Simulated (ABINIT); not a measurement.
# How slowly RPA converges: Sr2GaSbO6 (Fm-3m), part 2 of 2

How does the RPA correlation energy of Sr2GaSbO6 (Fm-3m) approach its basis limit?

ABINIT 10.8.3; LDA and many-body steps on it, plane waves.

So far. Step 2 (Empty states on the mesh, 2×2×2 mesh, 462 bands): On this mesh the gap is 0.555 eV. Step 3 (RPA energy: 2×2×2 mesh, 104 bands, screening to 43.5 eV): Local fields lower ε∞ by 2 %. On a Γ-centred mesh this coarse the value itself is usually too large, while a short band sum pulls it down.

## 5. RPA energy: 2×2×2 mesh, 288 bands, screening to 108.8 eV

Level of this step: RPA screening on LDA, plane waves, norm-conserving pseudopotentials (ABINIT).

Contents of run.abi:

```
acell 3*1.0 Angstrom
rprim 
  -0.000000000000 3.988719000000 3.988719000000
  3.988719000000 0.000000000000 3.988719000000
  3.988719000000 3.988719000000 0.000000000000
ntypat 4
znucl 38 31 51 8
natom 10
typat 1 1 2 3 4 4 4 4 4 4
xred 
  0.250000000000 0.250000000000 0.250000000000
  0.750000000000 0.750000000000 0.750000000000
  0.000000000000 0.000000000000 0.000000000000
  0.500000000000 0.500000000000 0.500000000000
  0.749888000000 0.250112000000 0.749888000000
  0.250112000000 0.250112000000 0.749888000000
  0.749888000000 0.749888000000 0.250112000000
  0.749888000000 0.250112000000 0.250112000000
  0.250112000000 0.749888000000 0.250112000000
  0.250112000000 0.749888000000 0.749888000000
pp_dirpath "pseudos"
pseudos "Sr.upf, Ga.upf, Sb.upf, O.upf"
ecut 36
ngkpt 2 2 2
nshiftk 1
shiftk 0 0 0
kptopt 1
chksymbreak 0
istwfk *1
occopt 1
irdwfk 1
optdriver 3
nband 288
ecuteps 4
inclvkb 2
awtr 1
symchi 1
gwcalctyp 1
nfreqre 0
nfreqim 8
gwrpacorr 1
indata_prefix "in"
outdata_prefix "out"
tmpdata_prefix "tmp"
```

The run is started by

```bash
$ OMP_NUM_THREADS=1 mpirun -n 4 abinit run.abi > log
```

Numbers of over 12 decimals in the logs are rounded to 6 here.

What it wrote:

```text
.Version 10.8.3 of ABINIT. v10.8.2 released Aug 2026.

 Symmetries : space group Fm -3 m (#225); Bravais cF (face-center cubic)
[... echo of the input left out ...]
== DATASET  1 ==================================================================
-   mpi_nproc: 4, omp_nthreads: 1 (-1 if OMP is not activated)

--- !DatasetInfo
iteration_state: {dtset: 1, }
dimensions: {natom: 10, nkpt: 3, mband: 288, nsppol: 1, nspinor: 1, nspden: 1, mpw: 8904, }
cutoff_energies: {ecut:  36.0, pawecutdg:  -1.0, }
[...]
[... chi0 elements left out ...]
  [... further frequencies ...]

 For q-point:  0.000010 0.000020 0.000030
  dielectric constant =   9.5297
  dielectric constant without local fields =  10.0871

  Average fulfillment of the sum rule on Im[epsilon] for q-point    1 :     72.87  [%]
[... wings left out ...]
  q-point number  2        q = ( 0.500000, 0.000000, 0.000000) [r.l.u.]
--------------------------------------------------------------------------------
[... chi0 elements left out ...]
  [... further frequencies ...]

  Average fulfillment of the sum rule on Im[epsilon] for q-point    2 :     78.08  [%]

 [... 1 further q-points ...]
```

Run time: 2 min. Hardware: 4 MPI ranks of Arm Neoverse V2, shared host; peak memory 2.2 GiB.

Numbers from this step:

| Item | Value |
| --- | --- |
| ε∞ with local fields, on this mesh, along the program's q direction | 9.530 |
| the same without local fields | 10.09 |
| plasma frequency | 30.21 eV |
| plane waves in the screening matrix | 331 |
| RPA correlation energy | -72.2474 eV |

## 6. RPA energy: 2×2×2 mesh, 420 bands, screening to 144.2 eV

run.abi: that of step 5 with these lines changed.

```diff
@@ -32,4 +32,4 @@
 optdriver 3
-nband 288
-ecuteps 4
+nband 420
+ecuteps 5.3
 inclvkb 2
```

What it wrote:

```text
.Version 10.8.3 of ABINIT. v10.8.2 released Aug 2026.

 Symmetries : space group Fm -3 m (#225); Bravais cF (face-center cubic)
[... echo of the input left out ...]
== DATASET  1 ==================================================================
-   mpi_nproc: 4, omp_nthreads: 1 (-1 if OMP is not activated)

--- !DatasetInfo
iteration_state: {dtset: 1, }
dimensions: {natom: 10, nkpt: 3, mband: 420, nsppol: 1, nspinor: 1, nspden: 1, mpw: 8904, }
cutoff_energies: {ecut:  36.0, pawecutdg:  -1.0, }
[...]
[... chi0 elements left out ...]
  [... further frequencies ...]

 For q-point:  0.000010 0.000020 0.000030
  dielectric constant =   9.4995
  dielectric constant without local fields =  10.0956

  Average fulfillment of the sum rule on Im[epsilon] for q-point    1 :     84.86  [%]
[... wings left out ...]
  q-point number  2        q = ( 0.500000, 0.000000, 0.000000) [r.l.u.]
--------------------------------------------------------------------------------
[... chi0 elements left out ...]
  [... further frequencies ...]

  Average fulfillment of the sum rule on Im[epsilon] for q-point    2 :     89.65  [%]

 [... 1 further q-points ...]
```

Wall time 3.9 min (4 MPI ranks); peak memory 2.8 GiB; 16 min of CPU time.

This step gave:

* ε∞ with local fields, on this mesh, along the program's q direction: 9.499
* the same without local fields: 10.10
* plasma frequency: 30.21 eV
* plane waves in the screening matrix: 531
* RPA correlation energy: -88.8102 eV

## 7. RPA energy: 2×2×2 mesh, 175 bands, screening to 136.1 eV, 4 frequencies

run.abi: that of step 6 with these lines changed.

```diff
@@ -32,4 +32,4 @@
 optdriver 3
-nband 420
-ecuteps 5.3
+nband 175
+ecuteps 5
 inclvkb 2
@@ -39,3 +39,3 @@
 nfreqre 0
-nfreqim 8
+nfreqim 4
 gwrpacorr 1
```

What it wrote:

```text
.Version 10.8.3 of ABINIT. v10.8.2 released Aug 2026.

 Symmetries : space group Fm -3 m (#225); Bravais cF (face-center cubic)
[... echo of the input left out ...]
== DATASET  1 ==================================================================
-   mpi_nproc: 4, omp_nthreads: 1 (-1 if OMP is not activated)

--- !DatasetInfo
iteration_state: {dtset: 1, }
dimensions: {natom: 10, nkpt: 3, mband: 175, nsppol: 1, nspinor: 1, nspden: 1, mpw: 8904, }
cutoff_energies: {ecut:  36.0, pawecutdg:  -1.0, }
[...]
[... chi0 elements left out ...]
  [... further frequencies ...]

 For q-point:  0.000010 0.000020 0.000030
  dielectric constant =   9.4416
  dielectric constant without local fields =  10.0638

  Average fulfillment of the sum rule on Im[epsilon] for q-point    1 :     54.19  [%]
[... wings left out ...]
  q-point number  2        q = ( 0.500000, 0.000000, 0.000000) [r.l.u.]
--------------------------------------------------------------------------------
[... chi0 elements left out ...]
  [... further frequencies ...]

  Average fulfillment of the sum rule on Im[epsilon] for q-point    2 :     60.58  [%]

 [... 1 further q-points ...]
```

Run time: 67 s. Hardware: 4 MPI ranks; peak memory 1.8 GiB.

Numbers from this step:

* ε∞ with local fields, on this mesh, along the program's q direction: 9.442
* the same without local fields: 10.06
* plasma frequency: 30.21 eV
* plane waves in the screening matrix: 459
* RPA correlation energy: -59.6108 eV

## 8. The rungs together

Times are wall times on 4 MPI ranks of Arm Neoverse V2, shared host, good to a factor of about two.

```csv
bands,cutoff (eV),plane waves,frequencies,E_c (eV/atom),time
104,43.5,65,8,-2.553,25 s
175,70.7,169,8,-5.023,54 s
288,108.8,331,8,-7.225,2 min
420,144.2,531,8,-8.881,3.9 min
175,136.1,459,4,-5.961,67 s
```

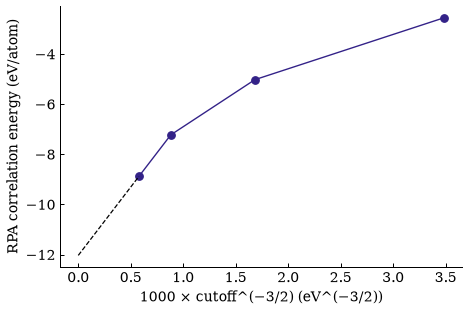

Correlation energy against the cutoff to the power −3/2; dashed, the line to the limit.

## 9. What came out

| Property | Result |
| --- | --- |
| 2×2×2 mesh, 104 bands, screening to 43.5 eV | -2.553 eV/atom |
| 2×2×2 mesh, 175 bands, screening to 70.7 eV | -5.023 eV/atom |
| 2×2×2 mesh, 288 bands, screening to 108.8 eV | -7.225 eV/atom |
| 2×2×2 mesh, 420 bands, screening to 144.2 eV | -8.881 eV/atom |
| limit by the two highest rungs | -12.03 eV/atom |

Rows off the diagonal of bands and cutoff are checks and stay out of the ladder. The energy is still falling: −1.656 eV/atom over the last rung. A line in cutoff^(−3/2) puts the limit near -12.03 eV/atom, 35 % beyond the top rung; the pair below gives -9.65, so the estimate is rough. The value holds the valence electrons of these pseudopotentials alone, on one mesh; differences between structures converge far faster than the total.

[Paths, hosts, dates, memory and timing lines, banners, echoed tables and standing remarks are left out of the program output.]

[Logs are printed without paths, hosts, clocks, repeated set-up lines and the standing remarks that a program may print on its own settings, such as how far it seeks lower states.]

[Runs of the session that timed out or met a known fault of the program may be left out.]

[Hosts, paths, dates, database ids (printed as entryN), source tags and the programs' standing remarks are cut or masked in the printed files.]

[G0W0 gaps are taken among the corrected bands and points alone; a level outside them can change the order at an edge.]

[Where the unnamed code stands beside ABINIT at settings called matched, ABINIT's density can come from a denser mesh and the files from another edition; pairs whose starting gaps differed by over 0.03 eV were left out, so agreement reads better than it is.]
